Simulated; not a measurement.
**Magnetic state of YCo3B2 from several starts**

Wanted: the moments of YCo3B2 and the energy of each order that was tried.

Calculated with an electronic-structure code; PBEsol; plane-wave spin-polarised DFT, collinear, default PAW files, self-consistent single point.

**1. Starting point**

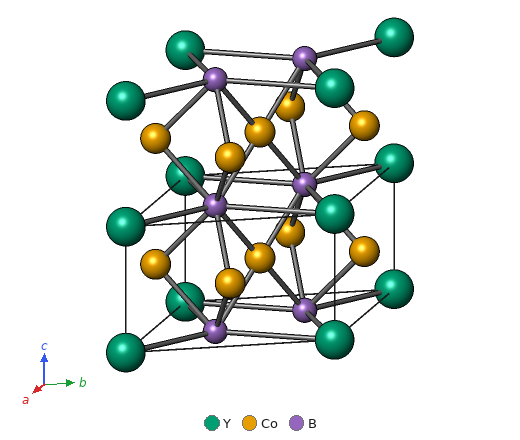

Start, viewed slightly off an axis; yttrium teal, cobalt orange, boron purple. 1×1×2 cells are drawn. Some periodic images of atoms are drawn too.

**2. Run 1 (ferro +++)**

The first start has every moment pointing the same way.

The input, input.yaml:

```yaml
crystal:
  lattice:
    - [5.033, 0.0, 0.0]
    - [-2.5165, 4.3587058572, 0.0]
    - [0.0, 0.0, 3.038]
  atoms:
    - { symbol: "Y", position: [0.0, 0.0, 0.0] }
    - { symbol: Co, position: [0.5, 0.0, 0.5], spin: 2.0 }
    - { symbol: Co, position: [0.5, 0.5, 0.5], spin: 2.0 }
    - { symbol: Co, position: [0.0, 0.5, 0.5], spin: 2.0 }
    - { symbol: B, position: [0.3333333333, 0.6666666667, 0.0] }
    - { symbol: B, position: [0.6666666667, 0.3333333333, 0.0] }
magnetization:
  spin_polarized: true
kpoints:
  mp_grid: { grid: [10, 10, 12] }
hamiltonian:
  xc: pbesol
scf:
  occupations: { method: fermi_dirac, width: 0.15 }
  lower_state_search: "off"
checkpoint:
  write: ground.run
  compress: false
  write_wavefunctions: false
  write_every: 100000
```

Started as:

```
dft run input.yaml --threads 4 --pin off --max-ram 8192MiB --backend cpu --events-out ev --progress --plain --runs-dir out
```

Numbers of over 12 decimals in the logs are rounded to 6 here.

Output:

```text
band count auto-derived: 46 (N_el = 68.0; filled up to band 34; 45 by the electrons, moments and atoms)
Engine: dft, x86_64-unknown-linux-gnu
Pseudopotentials: kind: paw
Pseudopotential: Y, paw, valence charge 11, recommended cutoff 420 eV (normal), Y.paw
Pseudopotential: Co, paw, valence charge 17, recommended cutoff 420 eV (normal), Co.paw
Pseudopotential: B, paw, valence charge 3, recommended cutoff 420 eV (normal), B.paw
Functional definition: PBEsol
  exchange = pbesol_x
  correlation = pbesol_c
Crystal: 6 atoms, lattice volume = 66.646 Å³
Basis set: ecut = 420 eV, 1301 PW (Γ)
Bands: 46, of which v1, the nominal top of the filled ones, is band 34 counted from 1 (33 counted from 0)
Symmetry: 24 space group operations
Space group: P6/mmm (ITA 191), of the structure as read, at distance tolerance 4.1e-5 Å
Magnetic group: BNS 191.233 (UNI 1463), of the structure as read, at distance tolerance 4.1e-5 Å
k-points: 98 of 1200
Non-local potential: Y, projectors of the file, l = 0: 3, l = 1: 2, l = 2: 2, l = 3: 1
Non-local potential: Co, projectors of the file, l = 0: 3, l = 1: 2, l = 2: 3, l = 3: 1
Non-local potential: B, projectors of the file, l = 0: 2, l = 1: 2, l = 2: 1
PAW form: soft (Blöchl's): semilocal exchange-correlation on the pseudo side does not see the compensation charge
PAW frozen core: Y, regenerated for the run's functional, and the local potential with it (the file was generated under x = pbe(κ = 0.804, μ = 0.219515), c = pbe(β = 0.066725))
PAW frozen core: Co, regenerated for the run's functional, and the local potential with it (the file was generated under x = pbe(κ = 0.804, μ = 0.219515), c = pbe(β = 0.066725))
PAW frozen core: B, regenerated for the run's functional, and the local potential with it (the file was generated under x = pbe(κ = 0.804, μ = 0.219515), c = pbe(β = 0.066725))
PAW one-centre angular grid: Y, 590 points (default); XC on 64 Gauss nodes
PAW one-centre angular grid: Co, 590 points (default); XC on 64 Gauss nodes
PAW one-centre angular grid: B, 110 points (default); XC on 64 Gauss nodes
Initial density: superposition of atomic densities (chi_scale 0.1, normalization cell, long waves kept (reshape's long-wave potential 0.00 eV rms))
Starting moments: Σ|m| = 6 μB on 3 of 6 sites
Initial wavefunctions: pseudopotential atomic-orbital guess
Functional: x = pbesol(κ = 0.804, μ = 0.123457), c = pbesol(β = 0.046)
SCF iter   1: F=—  HF=-19383.696400 eV  |F-HF|=—  |Δ(HF+E_count)|=         —  Δρ=1.63e-1 (↑1.63e-1 ↓5.91e-2)  dr2=1.96e1  dr2_m=2.39e0  M=3.127 μB ∫|m|=3.936 μB  β_m=0.30  ethr=3.10e-3  ⟨swp⟩=5.6  Hψ=30354  notcnv=0  defer=20
preconditioner: auto → Kerker (q_TF=auto, 2.737 Å⁻¹)  [metal: Δε(μ)=0.005 eV  Ē_g=9.945 eV  σ=0.150 eV  W_gap=0.01  n_scr=26 (ndim 8)  ℏωp=29.5 eV  f_vac=0.000  D(μ)=5.90/eV (n_scr^D=68)]
spin=Collinear: Kerker preconditioning applied to the charge; magnetization (m = ρ↑ − ρ↓) channel mixes plain (no charge-response kernel on spin).
SCF iter   2: F=—  HF=-19382.330385 eV  |F-HF|=—  |Δ(HF+E_count)|=    1.37e0  Δρ=1.22e-1 (↑4.67e-2 ↓1.22e-1)  dr2=3.66e0  dr2_m=4.08e0  M=1.860 μB ∫|m|=2.855 μB  β_m=0.30  ethr=3.10e-3  ⟨swp⟩=2.8  Hψ=19866  notcnv=0  defer=203
SCF iter   3: F=—  HF=-19382.199402 eV  |F-HF|=—  |Δ(HF+E_count)|=   1.31e-1  Δρ=6.46e-2 (↑6.46e-2 ↓5.92e-2)  dr2=3.14e-1  dr2_m=2.25e0  M=1.792 μB ∫|m|=2.790 μB  β_m=0.30  ethr=3.10e-3  ⟨swp⟩=2.0  Hψ=14555  notcnv=0  defer=312
SCF iter   4: F=—  HF=-19382.403372 eV  |F-HF|=—  |Δ(HF+E_count)|=   2.04e-1  Δρ=6.28e-2 (↑4.39e-2 ↓6.28e-2)  dr2=3.00e-1  dr2_m=1.70e0  M=1.535 μB ∫|m|=2.491 μB  β_m=0.30  ethr=4.61e-4  ⟨swp⟩=2.0  Hψ=17406  notcnv=0  defer=312
SCF iter   5: F=—  HF=-19382.448418 eV  |F-HF|=—  |Δ(HF+E_count)|=   4.50e-2  Δρ=5.02e-2 (↑3.90e-2 ↓5.02e-2)  dr2=1.37e-1  dr2_m=1.21e0  M=1.365 μB ∫|m|=2.270 μB  β_m=0.30  ethr=4.41e-4  ⟨swp⟩=2.3  Hψ=12975  notcnv=0  defer=294
SCF iter   6: F=—  HF=-19382.502928 eV  |F-HF|=—  |Δ(HF+E_count)|=   5.45e-2  Δρ=3.91e-2 (↑3.91e-2 ↓3.44e-2)  dr2=6.75e-3  dr2_m=8.24e-1  M=1.257 μB ∫|m|=2.108 μB  β_m=0.30  ethr=2.01e-4  ⟨swp⟩=2.2  Hψ=12567  notcnv=0  defer=292
SCF iter   7: F=—  HF=-19382.559501 eV  |F-HF|=—  |Δ(HF+E_count)|=   5.66e-2  Δρ=3.24e-2 (↑3.24e-2 ↓3.11e-2)  dr2=7.70e-4  dr2_m=6.16e-1  M=1.131 μB ∫|m|=1.924 μB  β_m=0.30  ethr=9.92e-6  ⟨swp⟩=2.1  Hψ=14005  notcnv=0  defer=292
SCF iter   8: F=—  HF=-19382.602052 eV  |F-HF|=—  |Δ(HF+E_count)|=   4.26e-2  Δρ=2.90e-2 (↑2.90e-2 ↓2.55e-2)  dr2=6.51e-3  dr2_m=4.52e-1  M=1.034 μB ∫|m|=1.769 μB  β_m=0.30  ethr=1.13e-6  ⟨swp⟩=2.1  Hψ=15940  notcnv=0  defer=292
Mixer restart at iter 8: flushing history
spin-set hold released at iteration 8 (site moments contracting): the magnetisation degrees of freedom join the quasi-Newton model from the next iteration; the mixer history was flushed
SCF iter   9: F=—  HF=-19382.630075 eV  |F-HF|=—  |Δ(HF+E_count)|=   2.80e-2  Δρ=2.42e-2 (↑2.38e-2 ↓2.42e-2)  dr2=1.89e-4  dr2_m=3.52e-1  M=0.935 μB ∫|m|=1.613 μB  β_m=0.35  ethr=1.13e-6  ⟨swp⟩=2.1  Hψ=14130  notcnv=0  defer=290
[...]
SCF iter  12: F=—  HF=-19382.739283 eV  |F-HF|=—  |Δ(HF+E_count)|=   6.97e-3  Δρ=4.31e-3 (↑1.31e-3 ↓4.31e-3)  dr2=1.12e-2  dr2_m=2.75e-3  M=0.151 μB ∫|m|=0.277 μB  β_m=0.86  ethr=2.77e-7  ⟨swp⟩=2.2  Hψ=17146  notcnv=0  defer=277
SCF iter  13: F=—  HF=-19382.742276 eV  |F-HF|=—  |Δ(HF+E_count)|=   2.99e-3  Δρ=2.11e-3 (↑2.11e-3 ↓9.23e-4)  dr2=4.08e-3  dr2_m=3.30e-4  M=0.055 μB ∫|m|=0.083 μB  β_m=0.93  ethr=2.77e-7  ⟨swp⟩=2.5  Hψ=17649  notcnv=0  defer=277
SCF iter  14: F=—  HF=-19382.742377 eV  |F-HF|=—  |Δ(HF+E_count)|=   1.01e-4  Δρ=6.56e-4 (↑4.13e-4 ↓6.56e-4)  dr2=4.91e-4  dr2_m=1.56e-5  M=-0.001 μB ∫|m|=0.005 μB  β_m=0.79  ethr=2.77e-7  ⟨swp⟩=2.1  Hψ=15678  notcnv=0  defer=277
SCF iter  15: F=—  HF=-19382.742306 eV  |F-HF|=—  |Δ(HF+E_count)|=   7.17e-5  Δρ=2.46e-4 (↑2.46e-4 ↓3.46e-5)  dr2=3.17e-5  dr2_m=8.88e-6  M=-0.005 μB ∫|m|=0.011 μB  β_m=0.90  ethr=2.77e-7  ⟨swp⟩=2.2  Hψ=12728  notcnv=0  defer=277
SCF iter  16: F=—  HF=-19382.742316 eV  |F-HF|=—  |Δ(HF+E_count)|=   9.97e-6  Δρ=6.98e-5 (↑6.98e-5 ↓2.33e-5)  dr2=3.33e-6  dr2_m=4.60e-7  M=-0.001 μB ∫|m|=0.002 μB  β_m=0.85  ethr=4.67e-8  ⟨swp⟩=1.5  Hψ=9897  notcnv=0  defer=277
iter 17 did not close the SCF: its close was put off for a magnetic moment that had not settled (scf_convergence_deferred on its scf_iter line)
SCF iter  17: F=-19382.742315 eV  HF=-19382.742315 eV  |F-HF|=1.25e-8  |Δ(HF+E_count)|=   8.39e-8  Δρ=4.62e-6 (↑4.50e-6 ↓4.62e-6)  dr2=2.54e-9  dr2_m=1.03e-8  M=0.000 μB ∫|m|=0.000 μB  β_m=0.93  ethr=1.47e-10  ⟨swp⟩=2.0  Hψ=24372  notcnv=0
iter 18 did not close the SCF: its close was put off for a magnetic moment that had not settled (scf_convergence_deferred on its scf_iter line)
SCF iter  18: F=-19382.742316 eV  HF=-19382.742316 eV  |F-HF|=5.93e-10  |Δ(HF+E_count)|=   2.07e-8  Δρ=2.12e-6 (↑1.17e-6 ↓2.12e-6)  dr2=2.30e-9  dr2_m=1.04e-9  M=-0.000 μB ∫|m|=0.000 μB  β_m=0.96  ethr=3.74e-12  ⟨swp⟩=1.0  Hψ=25766  notcnv=0
SCF iter  19: F=-19382.742316 eV  HF=-19382.742316 eV  |F-HF|=2.55e-11  |Δ(HF+E_count)|=   1.83e-9  Δρ=2.38e-7 (↑2.38e-7 ↓2.29e-7)  dr2=6.78e-12  dr2_m=2.98e-11  M=-0.000 μB ∫|m|=0.000 μB  ethr=3.38e-12  ⟨swp⟩=1.0  Hψ=22330  notcnv=0
WARN: the starting moments were not kept: the SCF closed with an absolute magnetisation of 1.3e-5 μB, where they sum to 6 μB in size (3 sites). That is at most 0.1 of that sum. Measured as dr2_m measures the in/out step, that magnetisation stands 5.8e-11 eV from none, at or under the dr2_threshold of 1.0e-7 eV: it is no larger than a step whose dr2_m would equal this threshold. The system may hold no moment; this SCF [...]
SCF 1 converged in 19 iterations: F = -19382.742316 eV  dr2 = 6.78e-12
  greatest PAW one-centre occupation: 1.000 electrons in one spin orbital (limit 2), on the Co atom at site 3 (counted from 0), in its partial waves of l = 0
SCF converged after 19 iterations
Magnetization: -0.0000 μB (34.0000 up, 34.0000 down)
Absolute magnetization: 0.0000 μB (∫|ρ↑−ρ↓|, with the PAW one-centre terms)
Spin contamination: 0.0000 ħ² per cell (⟨S²⟩ above its minimum at these occupations)
Per-site moments (μB) at R_I (Å): [(1.354833984872763e-6, 1.198644), (-2.2447744079376076e-6, 0.867063), (-2.2447744077108285e-6, 0.867063), (-2.24477440802025e-6, 0.867063), (7.950840309231307e-8, 0.867063), (7.950840304596091e-8, 0.867063)]
Free energy (F): -19382.742316 eV
Harris-Foulkes:  -19382.742316 eV  (|F-HF|=2.55e-11)
Internal energy: -19382.458031 eV  (E = F + TS)
E sigma→0 (E₀):  -19382.600173 eV
Entropy (-TS):   -0.284285 eV (-47.381 meV/atom)
Fermi energy:    15.747959 eV
--- Per-component energies (eV) ---
  E_band       = -853.433806
  E_kinetic    = 1770.852904
  E_local      = -10836.698734  (includes V_loc(G=0)·N_el)
  E_nonlocal   = 1436.847382
  E_hartree    = 4594.239564
  E_xc         = -713.144018
  E_vxc        = -893.621414  (∫ρ·V_xc dr)
  E_paw        = -7370.190740  (= ΣΔE_a)
  E_vpaw       = -1519.293431  (= ΣTr[D̂ρ^β])
  E_aug_tail   = 0.000133  (compensation charges beyond the density's cutoff)
  E_ewald      = -8265.107974
  E_core_change = 0.743452  (= ΣΔE_core)
  E_smearing   = -0.284285  (= −TS)
  E_closure    = 0.000000  (closes the sum)
  Σ components = -19382.742316   (vs F -19382.742316, Δ=0.00e0)
```

Run time: 10 s. Hardware: 4 threads of Intel Xeon Platinum 8488C (Sapphire Rapids), shared host; peak memory 0.71 GiB.

The site moment vanishes on all atoms.

The run ends non-magnetic by the rule used here (no moment over 0.15 μB; the largest is 0.000).

**3. Order 2, typed as ferri ++−**

Now an order with opposed moments, at the same cutoff and smearing.

input.yaml: that of step 2 with these lines changed.

```diff
@@ -9,3 +9,3 @@
     - { symbol: Co, position: [0.5, 0.5, 0.5], spin: 2.0 }
-    - { symbol: Co, position: [0.0, 0.5, 0.5], spin: 2.0 }
+    - { symbol: Co, position: [0.0, 0.5, 0.5], spin: -2.0 }
     - { symbol: B, position: [0.3333333333, 0.6666666667, 0.0] }
```

Output:

```text
[...]
Crystal: 6 atoms, lattice volume = 66.646 Å³
Basis set: ecut = 420 eV, 1301 PW (Γ)
Bands: 46, of which v1, the nominal top of the filled ones, is band 34 counted from 1 (33 counted from 0)
Symmetry: 8 space group operations
[...]
k-points: 217 of 1200
[...]
Starting moments: Σ|m| = 6 μB on 3 of 6 sites
[...]
SCF iter   1: F=—  HF=-19383.885978 eV  |F-HF|=—  |Δ(HF+E_count)|=         —  Δρ=1.36e-1 (↑1.36e-1 ↓1.03e-1)  dr2=1.95e1  dr2_m=2.04e0  M=1.072 μB ∫|m|=3.942 μB  β_m=0.30  ethr=3.10e-3  ⟨swp⟩=5.6  Hψ=67990  notcnv=0  defer=102
[...]
SCF iter  24: F=-19382.742315 eV  HF=-19382.742316 eV  |F-HF|=1.34e-8  |Δ(HF+E_count)|=  7.60e-10  Δρ=2.64e-6 (↑2.46e-6 ↓2.64e-6)  dr2=1.45e-8  dr2_m=2.35e-11  M=-0.000 μB ∫|m|=0.000 μB  ethr=5.42e-12  ⟨swp⟩=1.0  Hψ=48989  notcnv=0
[...]
SCF 1 converged in 24 iterations: F = -19382.742315 eV  dr2 = 1.45e-8
[...]
SCF converged after 24 iterations
Magnetization: -0.0000 μB (34.0000 up, 34.0000 down)
Absolute magnetization: 0.0000 μB (∫|ρ↑−ρ↓|, with the PAW one-centre terms)
[...]
Per-site moments (μB) at R_I (Å): [(3.440310966471433e-7, 1.198644), (-2.3319013355138e-6, 0.867063), (-2.331901335627232e-6, 0.867063), (-3.938541133012368e-6, 0.867063), (-5.943163314534684e-8, 0.867063), (-5.9431633154976666e-8, 0.867063)]
Free energy (F): -19382.742315 eV
[...]
Internal energy: -19382.458031 eV  (E = F + TS)
E sigma→0 (E₀):  -19382.600173 eV
Entropy (-TS):   -0.284284 eV (-47.381 meV/atom)
Fermi energy:    15.747951 eV
[...]
```

The job ended after 26 s (4 threads; peak memory 1.1 GiB; 1.7 min of CPU time).

The site moment vanishes on all atoms.

The run ends non-magnetic by the rule used here (no moment over 0.15 μB; the largest is 0.000).

**4. Results**

* lowest state found: non-magnetic
* starts that kept a moment: 0 of 2

In words: None of the 2 starts keeps a moment, so these runs find no magnetism at this level; orders in larger cells may still exist. The runs' energies spread over under 0.001 meV an atom.

**Limits.** Only free energies at a smearing of 0.15 eV are compared; with states at the Fermi level the differences shift at zero width. Only 1 distinct collinear end states were compared; further patterns, canted and longer-period orders are not in the ranking. The cell is a database entry; whether it is the phase that this substance takes at low temperature was not checked, so the results belong to this structure alone. The program's own search for lower states was off in the run that this rests on.

[Logs and program files are shortened in this print: banners, set-up blocks, solver, clock and traceback lines can be left out without a mark of their own.]

[Logs are printed without paths, hosts, clocks, repeated set-up lines and the standing remarks that a program may print on its own settings, such as how far it seeks lower states.]

[Hosts, paths, dates, database ids (printed as entryN), source tags and the programs' standing remarks are cut or masked in the printed files.]

[Where a cell is said to come from a database of computed structures, the database is the Materials Project.]
